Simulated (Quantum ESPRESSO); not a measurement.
# Bands by layer and vacuum level of the (110) face of bcc Ta (6-atom slab), part 4 of 4

How far below the vacuum do the levels of the (110) face of bcc Ta (6-atom slab) lie, and where along the normal do they sit? Spin–orbit coupling is left out of the bands unless a step names it.

Quantum ESPRESSO 7.5; DFT, PBEsol, plane waves, ultrasoft GBRV pseudopotentials, scalar-relativistic.

So far. Step 2 (The crystal that the slab is cut from): The run ends at a pressure of -4.35 GPa. Step 6 (Projected DOS and spectra): At the Fermi level the DOS is 7.93 states/eV a cell, and on the broadened curves Ta 5d holds 77 % of the total there.

## (7) Bands by layer

The bands are solved at chosen points on the fixed potential, and their plane-wave coefficients give each state's share by layer.

Contents of bands.in:

```
&control
  calculation = 'bands'
  prefix = 'pes'
  outdir = './tmp'
  pseudo_dir = './pp'
  verbosity = 'high'
/
&system
  ibrav = 0
  nat = 6
  ntyp = 1
  ecutwfc = 40.0
  ecutrho = 200.0
  occupations = 'smearing'
  nbnd = 47
  smearing = 'fd'
  degauss = 0.00367
/
&electrons
  conv_thr = 3.6e-08
  mixing_beta = 0.3
  electron_maxstep = 120
  mixing_mode = 'local-TF'
  diago_full_acc = .true.
/
ATOMIC_SPECIES
Ta 180.9479 ta_pbesol_v1.uspp.F.UPF
CELL_PARAMETERS angstrom
 2.860100680 0.000000000 0.000000000
 -3.813466620 2.696528660 0.000000000
 0.000000000 0.000000000 24.676310860
ATOMIC_POSITIONS crystal
Ta 1.000000000 1.000000000 0.733027300
Ta 1.000000000 0.500000000 0.643373880
Ta 1.000000000 1.000000000 0.547317900
Ta 1.000000000 0.500000000 0.452682100
Ta 1.000000000 1.000000000 0.356626120
Ta 1.000000000 0.500000000 0.266972700
K_POINTS crystal
40
 0.50000000 0.00000000 0.00000000 1
 0.45833333 0.00000000 0.00000000 1
 0.41666667 0.00000000 0.00000000 1
 0.37500000 0.00000000 0.00000000 1
 0.33333333 0.00000000 0.00000000 1
 0.29166667 0.00000000 0.00000000 1
 ! [... 32 more points ...]
 0.05000000 0.05000000 0.00000000 1
 0.02500000 0.02500000 0.00000000 1
```

The run is started by

```bash
$ OMP_NUM_THREADS=1 mpirun -n 4 pw.x -nk 4 -in bands.in > bands.out
```

Output:

```text
[banner, memory and clock lines left out]
Program PWSCF v.7.5 starts

          URL

     Atomic positions and unit cell read from directory:
     ./tmp/pes.save/

     Message from routine setup:
     using ibrav=0 with symmetry is DISCOURAGED, use correct ibrav instead

     G-vector sticks info

     bravais-lattice index     =            0
     lattice parameter (alat)  =       5.4048  a.u.
     unit-cell volume          =    1284.2903 (a.u.)^3
     number of atoms/cell      =            6
     number of atomic types    =            1
     number of electrons       =        78.00
     number of Kohn-Sham states=           47
     kinetic-energy cutoff     =      40.0000  Ry
     charge density cutoff     =     200.0000  Ry
     Exchange-correlation= SLA  PW   PSX  PSC
                           (   1   4  10   8   0   0   0)

     celldm(1)=   5.404807  celldm(2)=   0.000000  celldm(3)=   0.000000
     celldm(4)=   0.000000  celldm(5)=   0.000000  celldm(6)=   0.000000

     crystal axes: (cart. coord. in units of alat)
               a(1) = (   1.000000   0.000000   0.000000 )
               a(2) = (  -1.333333   0.942809   0.000000 )
               a(3) = (   0.000000   0.000000   8.627777 )

     reciprocal axes: (cart. coord. in units 2 pi/alat)
               b(1) = (  1.000000  1.414213 -0.000000 )
               b(2) = (  0.000000  1.060660  0.000000 )
               b(3) = (  0.000000 -0.000000  0.115905 )

     PseudoPot. # 1 for Ta read from file:
     ./pp/ta_pbesol_v1.uspp.F.UPF
     Pseudo is Ultrasoft + core correction, Zval = 13.0
     Generated by new atomic code, or converted to UPF format
     Using radial grid of  921 points,  7 beta functions with:
                l(1) =   0
                l(2) =   0
                l(3) =   1
                l(4) =   1
                l(5) =   2
                l(6) =   2
                l(7) =   3
     Q(r) pseudized with  6 coefficients,  rinner =    1.300   1.300   1.300
                                                       1.300   1.300   1.300
                                                       1.300

     atomic species   valence    mass     pseudopotential
     Ta               13.00   180.94790     Ta( 1.00)

      4 Sym. Ops., with inversion, found ( 2 have fractional translation)

                                    s                        frac. trans.

      isym =  1     identity

 cryst.   s( 1) = (     1          0          0      )
                  (     0          1          0      )
                  (     0          0          1      )

 cart.    s( 1) = (  1.0000000  0.0000000  0.0000000 )
                  (  0.0000000  1.0000000  0.0000000 )
                  (  0.0000000  0.0000000  1.0000000 )

      isym =  2     180 deg rotation - cart. axis [0,0,1]

 cryst.   s( 2) = (    -1          0          0      )
                  (     0         -1          0      )
                  (     0          0          1      )

 cart.    s( 2) = ( -1.0000000 -0.0000000  0.0000000 )
                  (  0.0000000 -1.0000000  0.0000000 )
                  (  0.0000000  0.0000000  1.0000000 )

      isym =  3     inversion

 cryst.   s( 3) = (    -1          0          0      )    f =(  0.0000000 )
                  (     0         -1          0      )       (  0.5000000 )
                  (     0          0         -1      )       ( -0.0000000 )

 cart.    s( 3) = ( -1.0000000 -0.0000000  0.0000000 )    f =( -0.6666665 )
                  (  0.0000000 -1.0000000  0.0000000 )       (  0.4714045 )
                  (  0.0000000  0.0000000 -1.0000000 )       ( -0.0000000 )

      isym =  4     inv. 180 deg rotation - cart. axis [0,0,1]

 cryst.   s( 4) = (     1          0          0      )    f =( -0.0000000 )
                  (     0          1          0      )       (  0.5000000 )
                  (     0          0         -1      )       ( -0.0000000 )

 cart.    s( 4) = (  1.0000000  0.0000000  0.0000000 )    f =( -0.6666665 )
                  (  0.0000000  1.0000000  0.0000000 )       (  0.4714045 )
                  (  0.0000000  0.0000000 -1.0000000 )       ( -0.0000000 )

   Cartesian axes

     site n.     atom                  positions (alat units)
         1        Ta     tau(   1) = (  -0.3333330   0.9428090   6.3243961  )
         2        Ta     tau(   2) = (   0.3333335   0.4714045   5.5508864  )
         3        Ta     tau(   3) = (  -0.3333330   0.9428090   4.7221368  )
         4        Ta     tau(   4) = (   0.3333335   0.4714045   3.9056402  )
         5        Ta     tau(   5) = (  -0.3333330   0.9428090   3.0768906  )
         6        Ta     tau(   6) = (   0.3333335   0.4714045   2.3033809  )

   Crystallographic axes

     site n.     atom                  positions (cryst. coord.)
         1        Ta     tau(   1) = (  1.0000000  1.0000000  0.7330273  )
         2        Ta     tau(   2) = (  1.0000000  0.5000000  0.6433739  )
         3        Ta     tau(   3) = (  1.0000000  1.0000000  0.5473179  )
         4        Ta     tau(   4) = (  1.0000000  0.5000000  0.4526821  )
         5        Ta     tau(   5) = (  1.0000000  1.0000000  0.3566261  )
         6        Ta     tau(   6) = (  1.0000000  0.5000000  0.2669727  )

     number of k points=    40  Fermi-Dirac smearing, width (Ry)=  0.0037
                       cart. coord. in units 2pi/alat
[...]
k(    3) = (   0.4166667   0.5892555   0.0000000), wk =   0.0500000
        k(    4) = (   0.3750000   0.5303300   0.0000000), wk =   0.0500000
        k(    5) = (   0.3333333   0.4714044   0.0000000), wk =   0.0500000
        k(    6) = (   0.2916667   0.4124789   0.0000000), wk =   0.0500000
        k(    7) = (   0.2500000   0.3535533   0.0000000), wk =   0.0500000
        k(    8) = (   0.2083333   0.2946278   0.0000000), wk =   0.0500000
        k(    9) = (   0.1666667   0.2357022   0.0000000), wk =   0.0500000
        k(   10) = (   0.1250000   0.1767767   0.0000000), wk =   0.0500000
[...]
cryst. coord.
[...]
k(   36) = (   0.1250000   0.1250000   0.0000000), wk =   0.0500000
        k(   37) = (   0.1000000   0.1000000   0.0000000), wk =   0.0500000
        k(   38) = (   0.0750000   0.0750000   0.0000000), wk =   0.0500000
        k(   39) = (   0.0500000   0.0500000   0.0000000), wk =   0.0500000
        k(   40) = (   0.0250000   0.0250000   0.0000000), wk =   0.0500000

     Dense  grid:    61241 G-vectors     FFT dimensions: (  25,  40, 216)

     Smooth grid:    43831 G-vectors     FFT dimensions: (  24,  36, 192)

     Dynamical RAM for                 wfc:       3.94 MB

     Dynamical RAM for     wfc (w. buffer):       3.94 MB

     Dynamical RAM for           str. fact:       0.93 MB

     Dynamical RAM for           local pot:       0.00 MB

     Dynamical RAM for          nlocal pot:      12.56 MB

     Dynamical RAM for                qrad:       2.12 MB

     Dynamical RAM for          rho,v,vnew:       7.75 MB

     Dynamical RAM for           G-vectors:       3.84 MB

     Dynamical RAM for          h,s,v(r/c):       0.40 MB

     Dynamical RAM for          <psi|beta>:       0.11 MB

     Dynamical RAM for                 psi:       7.87 MB

     Dynamical RAM for                hpsi:       7.87 MB

     Dynamical RAM for                spsi:       7.87 MB

     Dynamical RAM for      wfcinit/wfcrot:       7.92 MB

     Dynamical RAM for           addusdens:      84.33 MB

     The potential is recalculated from file :
     ./tmp/pes.save/charge-density

     negative rho (up, down):  5.798E-01 0.000E+00
     Starting wfcs are   78 randomized atomic wfcs

     Band Structure Calculation
     Davidson diagonalization with overlap

     Computing kpt #:     1  of    10 on this pool

     Computing kpt #:     2  of    10 on this pool

     Computing kpt #:     3  of    10 on this pool

     Computing kpt #:     4  of    10 on this pool

     Computing kpt #:     5  of    10 on this pool
     c_bands:  1 eigenvalues not converged

     Computing kpt #:     6  of    10 on this pool

     Computing kpt #:     7  of    10 on this pool

     Computing kpt #:     8  of    10 on this pool

     Computing kpt #:     9  of    10 on this pool

     Computing kpt #:    10  of    10 on this pool

     ethr =  4.62E-11,  avg # of iterations = 55.8

     End of band structure calculation

          k = 0.5000 0.7071 0.0000 (  5390 PWs)   bands (ev):

   -58.7991 -58.7991 -58.4339 -58.4173 -58.3946 -58.3683 -25.8580 -25.8570
   -25.5881 -25.5090 -25.4826 -25.4808 -25.4761 -25.4672 -25.4209 -25.3215
   -25.2064 -25.1494 -25.0758 -24.9694 -24.9082 -24.8821 -24.7075 -24.5510
     4.3601   4.8104   4.8342   4.8936   5.0618   5.2983   5.4586   5.5196
     6.1696   7.1828   7.4542   7.6952   8.8599   8.8752  10.4212  10.4983
    10.6512  10.7130  10.8788  11.2624  12.0211  12.2384  12.6320

          k = 0.4583 0.6482 0.0000 (  5404 PWs)   bands (ev):

   -58.8001 -58.8001 -58.4339 -58.4182 -58.3964 -58.3708 -25.8396 -25.8389
   -25.5695 -25.4988 -25.4948 -25.4922 -25.4747 -25.4736 -25.4054 -25.3068
   -25.2092 -25.1783 -25.0425 -25.0111 -24.9029 -24.8643 -24.6975 -24.5630
     4.5155   4.9480   4.9670   4.9719   5.1919   5.3643   5.6129   5.6680
     6.2134   7.1367   7.4610   7.5534   8.4935   8.8102   9.7645  10.3843
    10.6826  10.7199  11.0766  11.3834  12.1341  12.4585  12.4940

          k = 0.4167 0.5893 0.0000 (  5442 PWs)   bands (ev):

[...]
10.1518  10.2184  11.2375  12.0053  12.2567  12.4794  12.7512

          k = 0.3750 0.5303 0.0000 (  5424 PWs)   bands (ev):

[...]
9.6517   9.6991  10.7516  12.1997  12.3226  12.5217  12.6079

          k = 0.3333 0.4714 0.0000 (  5456 PWs)   bands (ev):

[...]
9.2543   9.2649  10.0890  11.3104  11.8055  12.2797  12.5551

          k = 0.2917 0.4125 0.0000 (  5490 PWs)   bands (ev):

[...]
8.9784   8.9867   9.5614  10.6682  11.3901  11.9132  12.3060

          k = 0.2500 0.3536 0.0000 (  5520 PWs)   bands (ev):

[...]
8.8628   8.9309   9.1528  10.3356  11.2915  11.3093  11.8136

          k = 0.2083 0.2946 0.0000 (  5500 PWs)   bands (ev):

[...]
8.8334   8.8513   9.2458  10.3957  10.6681  11.2047  11.4582

          k = 0.1667 0.2357 0.0000 (  5504 PWs)   bands (ev):

[...]
8.6468   8.8703   9.9669  10.0929  10.6193  10.8125  11.7768

          k = 0.1250 0.1768 0.0000 (  5497 PWs)   bands (ev):

[...]
8.8584   8.9276   9.6342  10.1290  10.8451  11.1800  11.3917

[...]
k = 0.1250 0.3094 0.0000 (  5489 PWs)   bands (ev):

[...]
8.3905   8.6660  10.0286  10.4590  11.0294  11.0690  11.7937

          k = 0.1000 0.2475 0.0000 (  5490 PWs)   bands (ev):

[...]
8.5481   8.7183  10.1227  10.3347  10.6633  11.1870  11.6142

          k = 0.0750 0.1856 0.0000 (  5494 PWs)   bands (ev):

[...]
8.8220   8.9655   9.6781  10.0121  11.0060  11.1918  11.6125

          k = 0.0500 0.1237 0.0000 (  5519 PWs)   bands (ev):

[...]
9.0254   9.3116   9.5191   9.7107  10.4898  11.5567  11.8365

          k = 0.0250 0.0619 0.0000 (  5549 PWs)   bands (ev):

   -58.8992 -58.8992 -58.5424 -58.5185 -58.4891 -58.4566 -25.7647 -25.7397
   -25.4118 -25.1275 -25.0794 -25.0202 -24.8337 -24.8335 -24.7896 -24.7863
   -24.6638 -24.6125 -24.5455 -24.5292 -24.5279 -24.5127 -24.4748 -24.4685
     0.9860   1.5514   2.5121   3.5175   4.0578   4.2768   6.9858   7.0955
     7.5721   7.9321   8.1069   8.2141   8.6913   8.7249   8.7834   9.0984
     9.1867   9.3867   9.5666   9.9015  10.0815  11.2056  11.8018

     XML data file, pseudopotentials, collected wavefunctions

                                        0.00s GPU  (     513 calls)
```

Run time: 57 s. Hardware: 4 MPI ranks of Arm Neoverse V2, shared host; 3.8 min of CPU time.

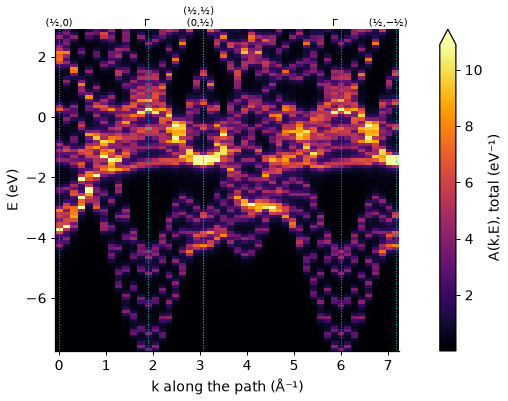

A(k,E), total over k along the path and E. Zero: Fermi level.

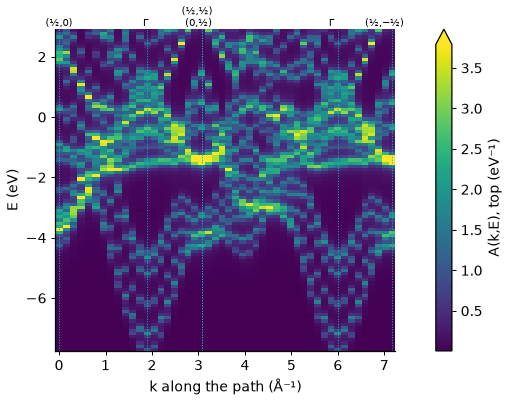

A(k,E), top over k along the path and E. Zero: Fermi level.

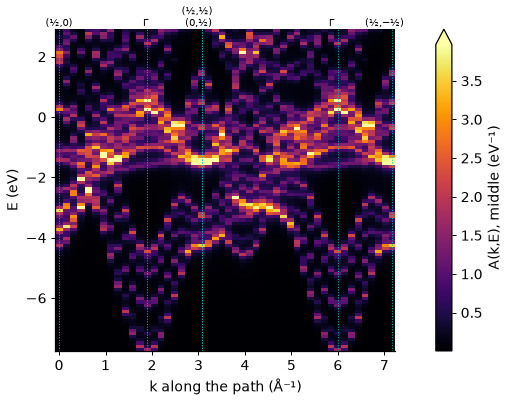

A(k,E), middle over k along the path and E. Zero: Fermi level.

Peaks of A(k,E) at the labelled points: for each region the eleven nearest the zero at most, each over 6 % of that point's highest, and the highest may be left out; weight and spread sum the levels within three half widths or 0.3 eV, so near peaks share levels. Peaks of the spectral function, the first 40 of 126 rows:

```
point  weight on  E (eV)  A (1/eV)  weight near the peak  rms spread of levels (eV)
(½,0)      total   -3.28      6.12                     4                      0.177
(½,0)      total    -3.1      7.98                     3                      0.093
(½,0)      total   -2.42     4.256                     1                          0
(½,0)      total    -1.4     4.496                     2                      0.136
(½,0)      total   -1.14     4.749                     3                      0.209
(½,0)      total    -0.9     4.552                     2                      0.121
(½,0)      total    0.28     7.993                     2                      0.008
(½,0)      total     1.9     7.737                     4                      0.117
(½,0)      total     2.1     8.573                     5                      0.161
(½,0)      total    2.28     5.739                     3                      0.096
(½,0)      total    2.68     4.446                     1                          0
(½,0)        top   -3.28     2.415                 1.421                      0.178
(½,0)        top   -3.12     2.204                 0.946                      0.097
(½,0)        top   -2.42     1.273                 0.297                          0
(½,0)        top    -1.4     1.301                 0.609                      0.135
(½,0)        top   -1.14     1.586                 1.062                      0.208
(½,0)        top    -0.9      1.98                 0.781                      0.119
(½,0)        top    0.28     2.334                 0.582                      0.008
(½,0)        top     1.9     2.928                 1.356                      0.112
(½,0)        top    2.08     2.783                 1.773                      0.166
(½,0)        top    2.28     2.241                 1.029                      0.099
(½,0)        top    2.68     2.028                 0.467                          0
(½,0)     middle    -3.1     3.614                 1.107                      0.066
(½,0)     middle   -2.42     1.709                 0.405                          0
(½,0)     middle    -1.4     1.895                 0.783                      0.135
(½,0)     middle   -1.14     1.577                 0.876                      0.176
(½,0)     middle    -0.9     0.591                 0.439                      0.099
(½,0)     middle    0.28     3.326                 0.836                      0.008
(½,0)     middle    1.84     2.174                 1.288                      0.124
(½,0)     middle     2.1     3.006                 1.453                       0.15
(½,0)     middle    2.68      0.39                 0.065                          0
    Γ      total   -1.56     5.544                     2                      0.058
    Γ      total   -1.48     5.594                     2                      0.058
    Γ      total   -0.98     4.536                     1                          0
    Γ      total   -0.56     5.715                     3                      0.098
    Γ      total    -0.4     7.175                     3                      0.098
    Γ      total    0.26     10.91                     4                      0.141
    Γ      total    0.56     9.016                     4                        0.2
    Γ      total    0.84     5.635                     4                      0.199
    Γ      total    1.04      5.41                     3                      0.191
```

States with weight above 0.08 nearest the zero at (½,0) of the zone, within the window kept, -7.7 to 2.9 eV (levels that the program groups as degenerate share a row):

```
E (eV)  weight, total  weight, top  weight, middle
 -1.40           1.00         0.28            0.44
 -1.13           1.00         0.33            0.34
 -0.89           1.00         0.45            0.09
  0.27           1.00         0.30            0.39
  0.29           1.00         0.28            0.44
  1.83           1.00         0.29            0.41
  1.91           1.00         0.45            0.10
  2.06           1.00         0.30            0.39
  2.13           1.00         0.31            0.39
  2.29           1.00         0.42            0.17
```

States with weight above 0.08 nearest the zero at Γ of the zone, within the window kept, -7.7 to 2.9 eV (levels that the program groups as degenerate share a row):

```
E (eV)  weight, total  weight, top  weight, middle
 -0.98           1.00         0.20            0.60
 -0.56           1.00         0.41            0.18
 -0.41           1.00         0.47            0.07
 -0.33           1.00         0.30            0.41
  0.19           1.00         0.45            0.11
  0.26           1.00         0.36            0.27
  0.28           1.00         0.17            0.65
  0.56           1.00         0.23            0.53
  0.58           1.00         0.28            0.44
  0.84           1.00         0.29            0.42
```

States with weight above 0.08 nearest the zero at (0,½) of the zone, within the window kept, -7.7 to 2.9 eV (levels that the program groups as degenerate share a row):

```
E (eV)  weight, total  weight, top  weight, middle
 -4.27           2.00         0.56            0.89
 -3.88           2.00         0.86            0.28
 -3.26           2.00         0.63            0.75
 -1.54           2.00         0.46            1.08
 -1.45           2.00         0.80            0.40
 -1.34           2.00         0.75            0.51
 -0.33           2.00         0.65            0.70
  0.50           2.00         0.69            0.61
  1.45           2.00         0.72            0.56
```

States with weight above 0.08 nearest the zero at (½,½) of the zone, within the window kept, -7.7 to 2.9 eV (levels that the program groups as degenerate share a row):

```
E (eV)  weight, total  weight, top  weight, middle
 -4.27           2.00         0.56            0.89
 -3.88           2.00         0.86            0.28
 -3.26           2.00         0.63            0.75
 -1.54           2.00         0.46            1.08
 -1.45           2.00         0.80            0.40
 -1.34           2.00         0.75            0.51
 -0.33           2.00         0.65            0.70
  0.50           2.00         0.69            0.61
  1.45           2.00         0.72            0.56
```

## (8) Summary of results

- work function: 4.80 eV
- states held at the top: -1.47 eV at Γ (47 % on each face)
- Ta 5d centre of the filled part above −10 eV, from the plotted curve, layer 1: -1.60 eV
- Ta 5d centre of the filled part above −10 eV, from the plotted curve, layer 3: -1.71 eV
- Ta 5d centre of the filled part above −10 eV, from the plotted curve, middle: -1.71 eV

The Fermi level of the (110) face of bcc Ta (6-atom slab) lies 4.80 eV below the vacuum. 1 level of weight over 0.3 between −3.0 and 3.0 eV at the labelled points keeps to the outer layers (over 36 % in the top region, under 6 % in the middle), as surface states do (in so thin a slab a quantum-well level with a node in the middle can look the same); it lies at -1.47 eV (Γ). At 21.2 eV the valence spectrum has its highest listed peaks within 9.05 eV at 0.5 eV (Ta 5d), 1.3 eV (Ta 5d) and 2.9 eV (Ta 5d). At 1486.7 eV the valence spectrum has its highest listed peaks within 9.05 eV at 0.5 eV (Ta 5d), 1.3 eV (Ta 5d) and 2.9 eV (Ta 5d). The shell named is the one with most of the intensity, cross sections included, not always the one with most states there. Small or evenly spaced maxima in the DOS and spectra can be ripples of the k-mesh or the slab's few quantum-well levels. Spin–orbit coupling is left out, which matters for the heavy atoms here. The slab's own atoms span 11.5 Å, so bulk bands appear as a few quantum-well levels, and states of the two faces can mix.

[Logs are printed without paths, hosts, clocks, repeated set-up lines and the standing remarks that a program may print on its own settings, such as how far it seeks lower states.]

[Hosts, paths, dates, database ids (printed as entryN), source tags and the programs' standing remarks are cut or masked in the printed files.]

[Maps of the electrostatic potential energy from the unnamed code leave out the sawtooth potential of an applied field or a dipole correction, so their vacuum need not be flat; work functions include it.]
